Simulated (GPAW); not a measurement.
# Bands of MgTe along high-symmetry lines

MgTe, hexagonal, space group P6₃mc (No. 186), with a = 4.520 Å and c = 7.330 Å. These bands were computed with PBE in GPAW (a plane-wave cutoff of 420 eV and 6 × 6 × 4 k-points). Dots are the computed points. Zero is the top of the valence band.

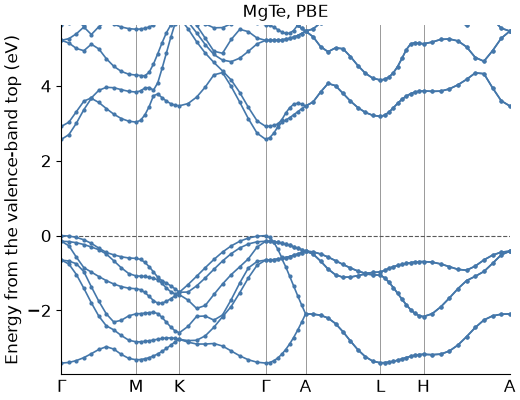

Both band edges lie at Γ on this path. The smallest gap on the path, 2.57 eV, is a vertical one to within 0.01 eV. The top valence bands (6 of them) reach down to −3.4 eV. Gaps from PBE tend to fall short of measured ones, often by a third or more. No spin–orbit coupling is included, which for Te changes the bands noticeably.

Measured cost: 4.3 min on 2 MPI ranks of Arm Neoverse V2, shared host (GPAW, SCF and bands, PBE, MgTe, 4 atoms, k-mesh 6×6×4, cutoff 420 eV, dense mesh 12×12×6).
